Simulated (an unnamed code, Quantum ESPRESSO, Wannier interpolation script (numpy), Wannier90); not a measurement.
# HgPt: intrinsic spin Hall effect, part 2 of 3

Wanted: a Wannier model of HgPt with spin–orbit coupling and its spin Hall conductivity.

Quantum ESPRESSO and Wannier90; PBE, plane waves, spinors with spin–orbit coupling; Wannier interpolation.

So far. Step 2 (Self-consistent run): The run, held to time reversal, converged; its Fermi energy lies at 21.67 eV on this program's zero.

### Step 7. Check of the interpolation

Level of this step: PBE plane-wave DFT on spinors with spin-orbit coupling, PseudoDojo norm-conserving fully relativistic potentials; Wannier interpolation (Wannier90).

Before any sum the model is held against the path.

The input, w.win:

```
(the same file with)
geninterp = true
```

Started as:

```
> OMP_NUM_THREADS=1 postw90.x w > geninterp.out
```

The program printed:

```text
[excerpt: banners, tables of k-points and intermediate centres left out]
                                    SYSTEM
                                    ------
                              Lattice Vectors (Ang)
                    a_1     2.971000   0.000000   0.000000
                    a_2     0.000000   2.971000   0.000000
                    a_3     0.000000   0.000000   3.825000
                   Unit Cell Volume:      33.76267  (Ang^3)
                        Reciprocal-Space Vectors (Ang^-1)
                    b_1     2.114839   0.000000   0.000000
                    b_2     0.000000   2.114839   0.000000
                    b_3     0.000000   0.000000   1.642663
 *----------------------------------------------------------------------------*
 |   Site       Fractional Coordinate          Cartesian Coordinate (Ang)     |
 +----------------------------------------------------------------------------+
 | hg   1   0.00000   0.00000   0.00000   |    0.00000   0.00000   0.00000    |
 | pt   1   0.50000   0.50000   0.50000   |    1.48550   1.48550   1.91250    |
 *----------------------------------------------------------------------------*
 *-------------------------------- POSTW90 -----------------------------------*
 |  Number of Wannier Functions               :                36             |
 |  Number of electrons per state             :                 1             |
 |  Scissor shift applied to conduction bands :             0.000             |
 |  Number of valence bands                   :       not defined             |
 |  Fermi energy (eV)                         :             0.000             |
 |  Output verbosity (1=low, 5=high)          :                 1             |
 |  Timing Level (1=low, 5=high)              :                 1             |
[... cut ...]
 *----------------------------------------------------------------------------*
 *----------------------------------------------------------------------------*
 *------------------------Generic Band Interpolation--------------------------*
 |  Compute Properties at given k-points      :                 T             |
 |  Calculate band gradients                  :                 F             |
 |  Write data into a single file             :                 T             |
 *----------------------------------------------------------------------------*
 *---------------------------------- K-MESH ----------------------------------*
 +----------------------------------------------------------------------------+
 |                    Distance to Nearest-Neighbour Shells                    |
 |                    ------------------------------------                    |
 |          Shell             Distance (Ang^-1)          Multiplicity         |
 |          -----             -----------------          ------------         |
 +----------------------------------------------------------------------------+
 | The b-vectors are chosen automatically                                     |
 | The following shells are used:                       1,  2                 |
 +----------------------------------------------------------------------------+
 |                        Shell   # Nearest-Neighbours                        |
 |                        -----   --------------------                        |
 |                          1               2                                 |
 |                          2               4                                 |
 +----------------------------------------------------------------------------+
 | Completeness relation is fully satisfied [Eq. (B1), PRB 56, 12847 (1997)]  |
 +----------------------------------------------------------------------------+
 |                  b_k Vectors (Ang^-1) and Weights (Ang^2)                  |
 |                  ----------------------------------------                  |
 |            No.         b_k(x)      b_k(y)      b_k(z)        w_b           |
 |            ---        --------------------------------     --------        |
 +----------------------------------------------------------------------------+
 |                           b_k Directions (Ang^-1)                          |
 |                           -----------------------                          |
 |            No.           x           y           z                         |
 |            ---        --------------------------------                     |
 +----------------------------------------------------------------------------+
 Reading restart information from file w.chk :
 written on   at 20:04:10 ... done
 *---------------------------------------------------------------------------*
 |                      Generic Band Interpolation routines                  |
 *---------------------------------------------------------------------------*
 |                                All done.                                  |
 *---------------------------------------------------------------------------*
 *===========================================================================*
 *===========================================================================*
 All done: postw90 exiting
```

Wannier model against the run's bands. The electronic bands at the labelled points (eV, zero at the Fermi level; # counts the bands kept):

```
point     #9    #10    #11    #12    #13    #14    #15    #16
    Γ  -1.64  -1.64  -1.46  -1.46  -0.65  -0.65   1.10   1.10
    X  -3.50  -3.50  -2.66  -2.66  -1.81  -1.81   0.71   0.71
    M  -1.29  -1.29  -0.66  -0.66  -0.36  -0.36  -0.15  -0.15
    Γ  -1.64  -1.64  -1.46  -1.46  -0.65  -0.65   1.10   1.10
    Z  -3.39  -3.39  -2.26  -2.26  -2.03  -2.03  -1.14  -1.14
    R  -1.89  -1.89  -1.63  -1.63  -1.51  -1.51  -0.90  -0.90
```

The same for DFT:

```
point     #9    #10    #11    #12    #13    #14    #15    #16
    Γ  -1.64  -1.64  -1.46  -1.46  -0.65  -0.65   1.10   1.10
    X  -3.57  -3.57  -2.66  -2.66  -1.81  -1.81   0.67   0.67
    M  -1.29  -1.29  -0.67  -0.67  -0.40  -0.40  -0.15  -0.15
    Γ  -1.64  -1.64  -1.46  -1.46  -0.65  -0.65   1.10   1.10
    Z  -3.39  -3.39  -2.26  -2.26  -2.03  -2.03  -1.14  -1.14
    R  -1.89  -1.89  -1.63  -1.63  -1.55  -1.55  -0.90  -0.90
```

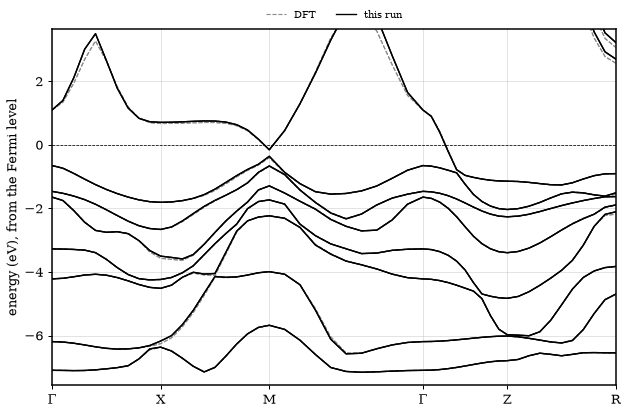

Electronic bands along the path; dashed: DFT.

Read from the output:

```
miss along the path near the Fermi energy, r.m.s.  : 0.0202 eV
miss along the path near the Fermi energy, largest : 0.0515 eV
```

### Step 8. Sums over the zone

The spin Berry curvature peaks sharply where spin–orbit coupling splits states near the Fermi energy, so the sum is repeated on finer meshes, and a temperature smooths the occupation step.

A script takes Wannier90's subspace and gauge as they are, with no iterations of its own, and reads the exact spin matrices. Pairs of states closer than 0.02 eV are damped in the spin and orbital sums (the key broadening serves the optics alone). Meshes are rounded to multiples of the Wannier mesh, and the results are averaged over the point group, which imposes its zeros and equalities. The key l_leaves_out drops the listed p shells from the orbital operator. 

The input, berry.in:

```
seed = w
model = wannier90
reduce_mesh = true
fermi_energy = 21.67270
temperature = 300
threads = 2
electrons = 22
meshes = 20 20 16  45 45 36  70 70 56
outer_window = 10.66 59.02
frozen_window = 10.66 24.67
l_leaves_out = 2 5  # p shells of the metals
broadening = 0.05
```

Started as:

```
> python berry.py berry.in
```

The program printed:

```text
Wannier interpolation of Berry-phase quantities

 bands 74, functions 36, k-points 100 (5 5 4), neighbours 6
 states in the outer window: 64 to 72; frozen: 22 to 24
 subspace: Omega_I = 27.9942 A^2 [...]; least singular value of the projections 1.65e-01; [...]; share on the trial orbitals 0.9931
 total spread 48.1875 A^2
   n      centre (A)                     spread (A^2)
   1    0.0000    0.0000    0.0000     1.7447
   2    0.0000    0.0000    0.0000     1.7447
   3    0.0000    0.0000    0.0000     2.0012
   4    0.0000    0.0000    0.0000     2.0012
   5    0.0000    0.0000    0.0000     1.8984
   6    0.0000    0.0000    0.0000     1.8984
[...]
sums are averaged over 32 operations of the point group (16 with time reversal)
 Fermi level of the model for 22 electrons at 300 K: 21.5482 eV (-124 meV from the typed one)
 model ready after 8 s

 anomalous Hall conductivity at the Fermi level (S/cm)
   mesh            T = 0: yz          zx          xy    |  T: yz          zx          xy       seconds   points summed
   20   20   16          0.0         0.0         0.0  |         0.0         0.0         0.0       8.9      6400
   45   45   36          0.0         0.0         0.0  |         0.0         0.0         0.0      10.6      7500
   70   70   56          0.0         0.0         0.0  |         0.0         0.0         0.0      39.6     28800
 mesh 20 20 16: spin Hall z:xy x:yz y:zx     515.5     666.4     592.0; orbital     720.2     702.1    1027.6; Nernst   0.000   0.000   0.000
 mesh 45 45 36: spin Hall z:xy x:yz y:zx     516.6     681.2     601.6; orbital     719.8     719.0    1031.4; Nernst   0.000   0.000   0.000
 mesh 70 70 56: spin Hall z:xy x:yz y:zx     494.5     679.3     625.3; orbital     721.3     717.1    1051.4; Nernst   0.000   0.000   0.000
 largest part removed by the averaging on the shifted mesh 20 20 16 (noise of model and mesh): ahc 0, shc 30, ohc 25

 at the Fermi level, T = 300 K: states below 22.000, density of states 0.487 /eV a cell
[...]
plasma energies xx yy zz (eV):    5.929    5.929    7.942
[...]
spin Hall conductivity ((hbar/e) S/cm); rows current, columns field
   x         0.0        0.0        0.0
             0.0        0.0      679.3
             0.0     -625.3        0.0
   y         0.0        0.0     -679.3
             0.0        0.0        0.0
           625.3        0.0        0.0
   z         0.0      494.5        0.0
          -494.5        0.0        0.0
             0.0        0.0        0.0
 orbital (atom-centred) Hall conductivity ((hbar/e) S/cm); rows current, columns field
   x         0.0        0.0        0.0
             0.0        0.0      717.1
             0.0    -1051.4        0.0
   y         0.0        0.0     -717.1
             0.0        0.0        0.0
          1051.4        0.0        0.0
   z         0.0      721.3        0.0
          -721.3        0.0        0.0
             0.0        0.0        0.0
[...]
done after 68 s
```

Wall time 68 s (2 threads); peak memory 0.45 GiB.

Counting electrons on the dense mesh moves the Fermi energy by -124 meV from the typed one; the mesh and smearing of the self-consistent run and the miss of the model all enter. All sums of the script use the moved value.

The model follows the run's bands within 1.5 eV of the Fermi energy to 20 meV r.m.s. and 52 meV at worst, inside the 50 and 400 meV that were set as limits.

On the meshes from coarse to fine the spin Hall component z:xy at 300 K reads 516, 517 and 494 (hbar/e) S/cm. The last step changes it by about 4 %.

T = 300 K, mesh [70, 70, 56]. The spin Hall conductivity by shift of the Fermi energy, zero at the neutral filling; values in (hbar/e) S/cm:

```
shift of the Fermi energy (eV)   z:xy  x:yz  y:zx
                         -1.50  -15.6  1320   778
                         -1.25    367  1763  1432
                         -1.00    633  1378  1289
                         -0.75    695  1102  1028
                         -0.50    624   936   817
                         -0.25    580   794   695
                          0.00    494   679   625
                          0.25    490   586   505
                          0.50    451   521   446
                          0.75    407   471   414
                          1.00    350   435   404
                          1.25    301   413   407
                          1.50    278   394   405
```

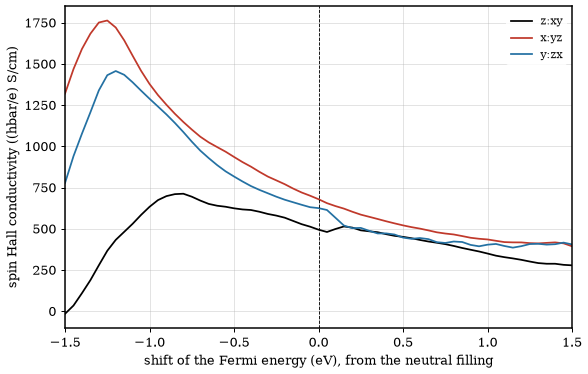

Spin Hall conductivity against shift of the Fermi energy.

The orbital current is built from atom-centred L of d and f shells and p of p-block atoms; its size, and at times its sign, hang on that choice and on the model.

T = 300 K, mesh [70, 70, 56]. Table of orbital Hall conductivity by shift of the Fermi energy, zero at the neutral filling; values in (hbar/e) S/cm:

```
shift of the Fermi energy (eV)  z:xy  x:yz  y:zx
                          -1.4   839  1389  1690
                          -1.2   714   741  1613
                          -1.0   765   584  1331
                          -0.8   762   634  1102
                          -0.6   696   694   992
                          -0.4   705   722   957
                          -0.2   710   724   971
                           0.0   721   717  1051
                           0.2   737   707  1051
                           0.4   749   698  1089
                           0.6   757   688  1101
                           0.8   750   676  1079
                           1.0   700   660   960
                           1.2   668   631   863
                           1.4   650   544   794
```

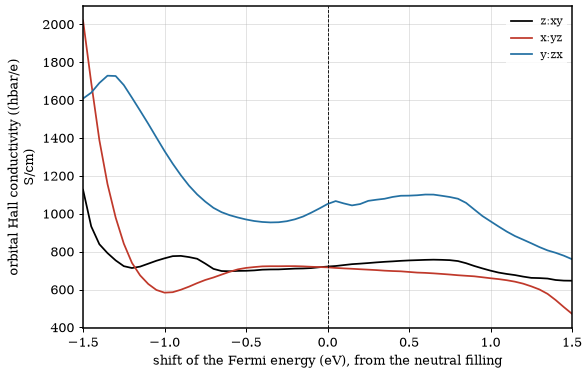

Orbital Hall conductivity, plotted against shift of the Fermi energy.

(Continued in part 3 of 3.)

[Logs and program files are shortened in this print: banners, set-up blocks, solver, clock and traceback lines can be left out without a mark of their own.]

[Logs are printed without paths, hosts, clocks, repeated set-up lines and the standing remarks that a program may print on its own settings, such as how far it seeks lower states.]

[Hosts, paths, dates, database ids (printed as entryN), source tags and the programs' standing remarks are cut or masked in the printed files.]

[Where a cell is said to come from a database of computed structures, the database is the Materials Project.]

[Lattice constants of own cells that a recipe calls measured were typed without a cited source.]

[This study's Quantum ESPRESSO runs used version 7.5.]
